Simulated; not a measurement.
## Geometry relaxation of Zr₄Ga₃P₃S₄ (part 1 of 3)

System: Zr₄Ga₃P₃S₄ (interface cell, 14 atoms in the cell).
Method: DFT PBE, scalar-relativistic, plane waves, PAW, no spin polarisation.

The structure derives from an entry of the Crystallography Open Database. It belongs to a series of runs on one base structure; here: film shifted by (0.5, 0.5) in the plane.

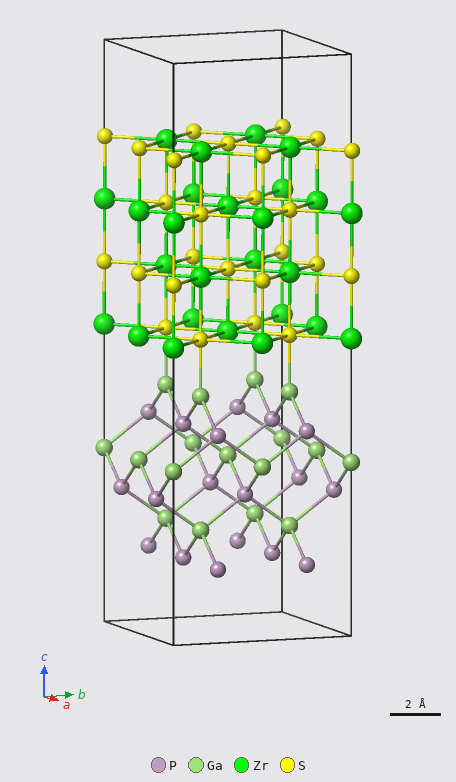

Fig. 1: The input geometry (ball-and-stick view of the 2 × 2 repeat of the cell, with the vacuum cut short, seen slightly off an axis). An atom can appear more than once, as a periodic image.

**The input**
```yaml
crystal:
  lattice:
    - [3.8926748905, 0.0, 0.0]
    - [0.0, 3.8926748905, 0.0]
    - [0.0, 0.0, 31.9528502068]
  atoms:
    - { symbol: P, position: [0.0, 0.5, 0.234720845] }
    - { symbol: Ga, position: [0.5, 0.5, 0.2777926961] }
    - { symbol: P, position: [0.5, 0.0, 0.3208645472] }
    - { symbol: Ga, position: [0.0, 0.0, 0.3639363982] }
    - { symbol: P, position: [0.0, 0.5, 0.4070082493] }
    - { symbol: Ga, position: [0.5, 0.5, 0.4500801004] }
    - { symbol: Zr, position: [0.0, 0.0, 0.5233130041] }
    - { symbol: S, position: [0.5, 0.5, 0.5233130041] }
    - { symbol: Zr, position: [0.5021316209, 0.5021316209, 0.6039683877] }
    - { symbol: S, position: [0.0021316209, 0.0021316209, 0.6039683877] }
    - { symbol: Zr, position: [0.0042632418, 0.0042632418, 0.6846237714] }
    - { symbol: S, position: [0.5042632418, 0.5042632418, 0.6846237714] }
    - { symbol: Zr, position: [0.5063948627, 0.5063948627, 0.765279155] }
    - { symbol: S, position: [0.0063948627, 0.0063948627, 0.765279155] }
basis:
  ecutwfc: 420
kpoints:
  mp_grid: { grid: [9, 9, 1] }
hamiltonian:
  xc: pbe
scf:
  occupations: { method: gaussian, width: 0.1 }
output:
  forces: true
  eigenvalues: true
  populations: true
  write_density: true
  write_potential: true
  elf: true
  volumetric_format: npy
relax:
  adjacent_minimum: "off"
  f_tol: 0.03
  max_steps: 70
efield:
  axis: 3
  dipole_correction: true
  ramp_width: 0.04
```

Command:
```bash
dft run input.yaml --threads 4 --pin off --max-ram 10240MiB --backend cpu --events-out ev --progress --plain --runs-dir out
```

**What the program printed**
```
Engine: dft, x86_64-unknown-linux-gnu
Pseudopotentials: kind: paw
Pseudopotential: P, paw, valence charge 5, recommended cutoff 420 eV (normal), P.paw
Pseudopotential: Ga, paw, valence charge 13, recommended cutoff 420 eV (normal), Ga.paw
Pseudopotential: Zr, paw, valence charge 12, recommended cutoff 420 eV (normal), Zr.paw
Pseudopotential: S, paw, valence charge 6, recommended cutoff 420 eV (normal), S.paw
Functional definition: PBE
  parameter kappa = 0.804
  parameter beta = 0.06672455060314922
  exchange = pbe_x(kappa = kappa, mu = beta*pi^2/3)
  correlation = pbe_c(beta = beta)
Crystal: 14 atoms, lattice volume = 484.179 Å³
Basis set: ecut = 420 eV, 9563 PW (Γ), exchange–correlation on 54×54×432 points (8 copies of the dense FFT grid, shifted against one another)
Bands: 77, of which v1, the nominal top of the filled ones, is band 63 counted from 1 (62 counted from 0)
Symmetry: 1 space group operations
Space group: P1 (ITA 1), of the structure as read, at distance tolerance 7.9e-5 Å
k-points: 41 of 81 (time reversal used)
Non-local potential: P, projectors of the file, l = 0: 2, l = 1: 2, l = 2: 2
Non-local potential: Ga, projectors of the file, l = 0: 2, l = 1: 2, l = 2: 3, l = 3: 1
Non-local potential: Zr, projectors of the file, l = 0: 3, l = 1: 2, l = 2: 2, l = 3: 2
Non-local potential: S, projectors of the file, l = 0: 2, l = 1: 2, l = 2: 2
PAW form: soft (Blöchl's): semilocal exchange-correlation on the pseudo side does not see the compensation charge
PAW one-centre angular grid: P, 110 points (default); XC on 64 Gauss nodes
PAW one-centre angular grid: Ga, 590 points (default); XC on 64 Gauss nodes
PAW one-centre angular grid: Zr, 590 points (default); XC on 64 Gauss nodes
PAW one-centre angular grid: S, 110 points (default); XC on 64 Gauss nodes
Initial density: superposition of atomic densities (neutral atoms: chi_scale 0, normalization atom), corrected by the library's trained network
Initial wavefunctions: pseudopotential atomic-orbital guess
Functional: x = pbe(κ = 0.804, μ = 0.2195149727645171), c = pbe(β = 0.06672455060314922)
SCF iter   1: F=—  HF=-33967.894200 eV  |F-HF|=—  |Δ(HF+E_count)|=         —  Δρ=6.22e-3  dr2=2.90e0  ethr=1.77e-3  p=0.249 e·Å  D=9.30e-2 V/Å  ΔV_dip=-2.97 eV  dr2_dipole=8.77e-1  V_vac-E_F(+/−)=3.22/6.19 eV  ⟨swp⟩=8.3  Hψ=14437  notcnv=0
efield: sawtooth ramp at fractional position 0.9800 (placed from the atoms, in the widest stretch of the axis that holds none; the zero of the levels goes with the place), width 0.0400; the density the first Hamiltonian is built on has a dipole p = 0.249 e·Å; the dipole correction subtracts the counter field D = 9.30e-2 V/Å, which shifts the + side's vacuum level by -2.97 eV against the − side's; the planar-averaged density in the ramp window peaks in size at 7.4e-5 e/Å³
preconditioner: auto → LDOS  [metal: Δε(μ)=0.015 eV  Ē_g=9.876 eV  σ=0.100 eV  W_gap=0.08  n_scr=82 (ndim 8)  ℏωp=16.4 eV  f_vac=0.368  D(μ)=9.26/eV (n_scr^D=54)  β→1.0]
SCF iter   2: F=—  HF=-33967.776658 eV  |F-HF|=—  |Δ(HF+E_count)|=   1.18e-1  Δρ=2.64e-3  dr2=2.79e-1  ethr=1.77e-3  p=0.279 e·Å  D=1.04e-1 V/Å  ΔV_dip=-3.33 eV  dr2_dipole=2.77e-1  V_vac-E_F(+/−)=2.99/6.32 eV  ⟨swp⟩=2.0  Hψ=3806  notcnv=0  defer=95
SCF iter   3: F=—  HF=-33967.772520 eV  |F-HF|=—  |Δ(HF+E_count)|=   4.14e-3  Δρ=6.46e-4  dr2=2.20e-2  ethr=2.21e-4  p=0.273 e·Å  D=1.02e-1 V/Å  ΔV_dip=-3.26 eV  dr2_dipole=9.25e-5  V_vac-E_F(+/−)=3.02/6.27 eV  ⟨swp⟩=1.6  Hψ=3016  notcnv=0  defer=198
SCF iter   4: F=—  HF=-33967.772409 eV  |F-HF|=—  |Δ(HF+E_count)|=   1.11e-4  Δρ=2.71e-4  dr2=5.25e-3  ethr=1.75e-5  p=0.277 e·Å  D=1.03e-1 V/Å  ΔV_dip=-3.31 eV  dr2_dipole=2.27e-3  V_vac-E_F(+/−)=2.98/6.28 eV  ⟨swp⟩=2.0  Hψ=3450  notcnv=0  defer=138
SCF iter   5: F=—  HF=-33967.772296 eV  |F-HF|=—  |Δ(HF+E_count)|=   1.14e-4  Δρ=1.26e-4  dr2=9.87e-4  ethr=4.17e-6  p=0.277 e·Å  D=1.04e-1 V/Å  ΔV_dip=-3.31 eV  dr2_dipole=5.59e-4  V_vac-E_F(+/−)=2.97/6.28 eV  ⟨swp⟩=2.0  Hψ=3863  notcnv=0  defer=138
SCF iter   6: F=—  HF=-33967.772301 eV  |F-HF|=—  |Δ(HF+E_count)|=   5.65e-6  Δρ=1.10e-4  dr2=1.62e-4  ethr=7.83e-7  p=0.277 e·Å  D=1.04e-1 V/Å  ΔV_dip=-3.31 eV  dr2_dipole=7.99e-5  V_vac-E_F(+/−)=2.97/6.28 eV  ⟨swp⟩=2.0  Hψ=3964  notcnv=0  defer=138
SCF iter   7: F=-33967.772259 eV  HF=-33967.772269 eV  |F-HF|=9.87e-6  |Δ(HF+E_count)|=   3.21e-5  Δρ=2.29e-5  dr2=1.08e-5  ethr=1.79e-8  p=0.277 e·Å  D=1.04e-1 V/Å  ΔV_dip=-3.31 eV  dr2_dipole=8.65e-7  V_vac-E_F(+/−)=2.97/6.28 eV  ⟨swp⟩=20.9  Hψ=34809  notcnv=0
SCF 1 converged in 7 iterations: F = -33967.772259 eV  dr2 = 1.08e-5
  Residual-converged pass: ⟨swp⟩=1.0  Hψ=3321  notcnv=0  max |occ|·‖R‖ = 7.1e-9 eV (tolerance 1.0e-8 eV)  dr2=1.08e-5  dr2_onsite=1.01e-6  max |Δocc| = 3.5e-10
  greatest PAW one-centre occupation: 0.996 electrons in one spin orbital (limit 2), on the Zr atom at site 12 (counted from 0), in its partial waves of l = 0
relax step   1: F+E_penalty+E_count = -33967.77225929 eV  Δ(F+E_penalty+E_count) = +0.000e0 eV  max|allowed force component| = 1.983e0 eV/Å  Δτ_max = 0.0000 Å  (7 SCF iters, dr2 threshold 2.25e-5 eV, accepted)
Initial density: handed on by an earlier stage of this run
Initial wavefunctions: those handed on with the density
iter 1 solved again at ethr=1.22e-3 eV; its pass at ethr=3.10e-3 eV (dr2=1.53e0 eV) is discarded
SCF iter   1: F=—  HF=-33968.323385 eV  |F-HF|=—  |Δ(HF+E_count)|=         —  Δρ=5.38e-3  dr2=2.23e0  ethr=1.22e-3  p=0.277 e·Å  D=1.04e-1 V/Å  ΔV_dip=-3.31 eV  dr2_dipole=1.36e0  V_vac-E_F(+/−)=3.01/6.33 eV  ⟨swp⟩=1.2  Hψ=10654  notcnv=0  defer=195
efield: sawtooth ramp at fractional position 0.9800 (handed on by an earlier solve), width 0.0400; the density the first Hamiltonian is built on has a dipole p = 0.277 e·Å; the dipole correction subtracts the counter field D = 1.04e-1 V/Å, which shifts the + side's vacuum level by -3.31 eV against the − side's; the planar-averaged density in the ramp window peaks in size at 7.6e-6 e/Å³
preconditioner: auto → LDOS  [metal: Δε(μ)=0.021 eV  Ē_g=9.915 eV  σ=0.100 eV  W_gap=0.12  n_scr=82 (ndim 8)  ℏωp=16.4 eV  f_vac=0.371  D(μ)=8.47/eV (n_scr^D=46)  β→1.0]
SCF iter   2: F=—  HF=-33968.280186 eV  |F-HF|=—  |Δ(HF+E_count)|=   4.32e-2  Δρ=2.63e-3  dr2=1.00e-1  ethr=1.22e-3  p=0.267 e·Å  D=9.99e-2 V/Å  ΔV_dip=-3.19 eV  dr2_dipole=1.88e-3  V_vac-E_F(+/−)=3.09/6.28 eV  ⟨swp⟩=2.4  Hψ=4298  notcnv=0  defer=195
SCF iter   3: F=—  HF=-33968.269002 eV  |F-HF|=—  |Δ(HF+E_count)|=   1.12e-2  Δρ=1.19e-3  dr2=2.27e-2  ethr=7.94e-5  p=0.265 e·Å  D=9.91e-2 V/Å  ΔV_dip=-3.17 eV  dr2_dipole=3.59e-3  V_vac-E_F(+/−)=3.11/6.27 eV  ⟨swp⟩=2.1  Hψ=4884  notcnv=0  defer=210
SCF iter   4: F=—  HF=-33968.264338 eV  |F-HF|=—  |Δ(HF+E_count)|=   4.66e-3  Δρ=2.33e-4  dr2=2.26e-3  ethr=1.80e-5  p=0.265 e·Å  D=9.89e-2 V/Å  ΔV_dip=-3.16 eV  dr2_dipole=1.06e-3  V_vac-E_F(+/−)=3.11/6.27 eV  ⟨swp⟩=2.0  Hψ=4666  notcnv=0  defer=212
SCF iter   5: F=—  HF=-33968.264254 eV  |F-HF|=—  |Δ(HF+E_count)|=   8.37e-5  Δρ=8.44e-5  dr2=2.16e-4  ethr=1.79e-6  p=0.263 e·Å  D=9.84e-2 V/Å  ΔV_dip=-3.14 eV  dr2_dipole=4.87e-5  V_vac-E_F(+/−)=3.13/6.27 eV  ⟨swp⟩=2.0  Hψ=3713  notcnv=0  defer=212
SCF iter   6: F=-33968.264239 eV  HF=-33968.264245 eV  |F-HF|=6.40e-6  |Δ(HF+E_count)|=   8.90e-6  Δρ=2.98e-5  dr2=9.95e-6  ethr=7.94e-8  p=0.263 e·Å  D=9.82e-2 V/Å  ΔV_dip=-3.14 eV  dr2_dipole=4.29e-8  V_vac-E_F(+/−)=3.14/6.27 eV  ⟨swp⟩=21.9  Hψ=36390  notcnv=0
SCF 2 converged in 6 iterations: F = -33968.264239 eV  dr2 = 9.95e-6
relax step   2: F+E_penalty+E_count = -33968.26423859 eV  Δ(F+E_penalty+E_count) = -4.920e-1 eV  max|allowed force component| = 4.966e-1 eV/Å  Δτ_max = 0.1948 Å  (6 SCF iters, dr2 threshold 1.00e-4 eV, accepted)
[... from here on the SCF iterations and repeated set-up lines of each step are left out, up to the last step ...]
SCF 3 converged in 7 iterations: F = -33968.429269 eV  dr2 = 1.32e-5
relax step   3: F+E_penalty+E_count = -33968.42926889 eV  Δ(F+E_penalty+E_count) = -1.650e-1 eV  max|allowed force component| = 6.757e-1 eV/Å  Δτ_max = 0.1932 Å  (7 SCF iters, dr2 threshold 1.54e-5 eV, accepted)
SCF 4 converged in 6 iterations: F = -33968.484620 eV  dr2 = 1.28e-5
relax step   4: F+E_penalty+E_count = -33968.48461998 eV  Δ(F+E_penalty+E_count) = -5.535e-2 eV  max|allowed force component| = 3.067e-1 eV/Å  Δτ_max = 0.2000 Å  (6 SCF iters, dr2 threshold 2.86e-5 eV, accepted)
SCF 5 converged in 6 iterations: F = -33968.515448 eV  dr2 = 5.82e-6
relax step   5: F+E_penalty+E_count = -33968.51544835 eV  Δ(F+E_penalty+E_count) = -3.083e-2 eV  max|allowed force component| = 1.393e-1 eV/Å  Δτ_max = 0.0564 Å  (6 SCF iters, dr2 threshold 1.94e-5 eV, accepted)
SCF 6 converged in 7 iterations: F = -33968.596554 eV  dr2 = 3.07e-6
relax step   6: F+E_penalty+E_count = -33968.59655449 eV  Δ(F+E_penalty+E_count) = -8.111e-2 eV  max|allowed force component| = 3.967e-1 eV/Å  Δτ_max = 0.1956 Å  (7 SCF iters, dr2 threshold 4.00e-6 eV, accepted)
SCF 7 converged in 6 iterations: F = -33968.776718 eV  dr2 = 2.02e-5
relax step   7: F+E_penalty+E_count = -33968.77671816 eV  Δ(F+E_penalty+E_count) = -1.802e-1 eV  max|allowed force component| = 5.313e-1 eV/Å  Δτ_max = 0.1947 Å  (6 SCF iters, dr2 threshold 3.25e-5 eV, accepted)
SCF 8 converged in 6 iterations: F = -33969.011460 eV  dr2 = 2.09e-5
relax step   8: F+E_penalty+E_count = -33969.01146004 eV  Δ(F+E_penalty+E_count) = -2.347e-1 eV  max|allowed force component| = 5.663e-1 eV/Å  Δτ_max = 0.1943 Å  (6 SCF iters, dr2 threshold 1.00e-4 eV, accepted)
SCF 9 converged in 6 iterations: F = -33969.246688 eV  dr2 = 2.28e-5
relax step   9: F+E_penalty+E_count = -33969.24668833 eV  Δ(F+E_penalty+E_count) = -2.352e-1 eV  max|allowed force component| = 5.007e-1 eV/Å  Δτ_max = 0.1942 Å  (6 SCF iters, dr2 threshold 1.00e-4 eV, accepted)
SCF 10 converged in 6 iterations: F = -33969.443619 eV  dr2 = 4.44e-5
relax step  10: F+E_penalty+E_count = -33969.44361948 eV  Δ(F+E_penalty+E_count) = -1.969e-1 eV  max|allowed force component| = 2.883e-1 eV/Å  Δτ_max = 0.1950 Å  (6 SCF iters, dr2 threshold 1.00e-4 eV, accepted)
SCF 11 converged in 6 iterations: F = -33969.513530 eV  dr2 = 2.37e-5
relax step  11: F+E_penalty+E_count = -33969.51352960 eV  Δ(F+E_penalty+E_count) = -6.991e-2 eV  max|allowed force component| = 3.479e-1 eV/Å  Δτ_max = 0.1949 Å  (6 SCF iters, dr2 threshold 2.75e-5 eV, accepted)
SCF 12 converged in 6 iterations: F = -33969.582474 eV  dr2 = 1.45e-5
relax step  12: F+E_penalty+E_count = -33969.58247428 eV  Δ(F+E_penalty+E_count) = -6.894e-2 eV  max|allowed force component| = 3.914e-1 eV/Å  Δτ_max = 0.1933 Å  (6 SCF iters, dr2 threshold 4.01e-5 eV, accepted)
SCF 13 converged in 6 iterations: F = -33969.643819 eV  dr2 = 1.32e-5
relax step  13: F+E_penalty+E_count = -33969.64381919 eV  Δ(F+E_penalty+E_count) = -6.134e-2 eV  max|allowed force component| = 5.249e-1 eV/Å  Δτ_max = 0.1989 Å  (6 SCF iters, dr2 threshold 1.00e-4 eV, accepted)
SCF 14 converged in 6 iterations: F = -33969.730550 eV  dr2 = 1.70e-5
relax step  14: F+E_penalty+E_count = -33969.73054980 eV  Δ(F+E_penalty+E_count) = -8.673e-2 eV  max|allowed force component| = 1.099e-1 eV/Å  Δτ_max = 0.2000 Å  (6 SCF iters, dr2 threshold 1.00e-4 eV, accepted)
SCF 15 converged in 9 iterations: F = -33969.770001 eV  dr2 = 3.95e-8
relax step  15: F+E_penalty+E_count = -33969.77000079 eV  Δ(F+E_penalty+E_count) = -3.945e-2 eV  max|allowed force component| = 1.407e-1 eV/Å  Δτ_max = 0.1947 Å  (9 SCF iters, accepted)
SCF 16 converged in 8 iterations: F = -33969.795741 eV  dr2 = 1.61e-7
relax step  16: F+E_penalty+E_count = -33969.79574147 eV  Δ(F+E_penalty+E_count) = -2.574e-2 eV  max|allowed force component| = 1.088e-1 eV/Å  Δτ_max = 0.1994 Å  (8 SCF iters, dr2 threshold 1.24e-6 eV, accepted)
SCF 17 converged in 7 iterations: F = -33969.806830 eV  dr2 = 9.45e-7
relax step  17: F+E_penalty+E_count = -33969.80682994 eV  Δ(F+E_penalty+E_count) = -1.109e-2 eV  max|allowed force component| = 8.325e-2 eV/Å  Δτ_max = 0.1266 Å  (7 SCF iters, dr2 threshold 7.09e-6 eV, accepted)
SCF 18 converged in 5 iterations: F = -33969.810655 eV  dr2 = 1.95e-6
relax step  18: F+E_penalty+E_count = -33969.81065471 eV  Δ(F+E_penalty+E_count) = -3.825e-3 eV  max|allowed force component| = 6.468e-2 eV/Å  Δτ_max = 0.0344 Å  (5 SCF iters, dr2 threshold 4.05e-6 eV, accepted)
SCF 19 converged in 6 iterations: F = -33969.805376 eV  dr2 = 1.27e-6
relax step  19: F+E_penalty+E_count = -33969.80537589 eV  Δ(F+E_penalty+E_count) = +5.279e-3 eV  max|allowed force component| = 1.256e-1 eV/Å  Δτ_max = 0.1313 Å  (6 SCF iters, dr2 threshold 2.45e-6 eV, rejected (line search))
SCF 20 converged in 7 iterations: F = -33969.812190 eV  dr2 = 7.25e-8
relax step  20: F+E_penalty+E_count = -33969.81218960 eV  Δ(F+E_penalty+E_count) = -1.535e-3 eV  max|allowed force component| = 8.915e-2 eV/Å  Δτ_max = 0.0539 Å  (7 SCF iters, accepted)
SCF 21 converged in 4 iterations: F = -33969.813366 eV  dr2 = 4.77e-6
```

Timing: the PBE relaxation behind this (14 atoms in its input) needed 11 min of wall time on 4 threads of Intel Xeon 6975P-C (Granite Rapids), with a peak memory of 1.8 GiB. The host was shared, and the program was a development build.
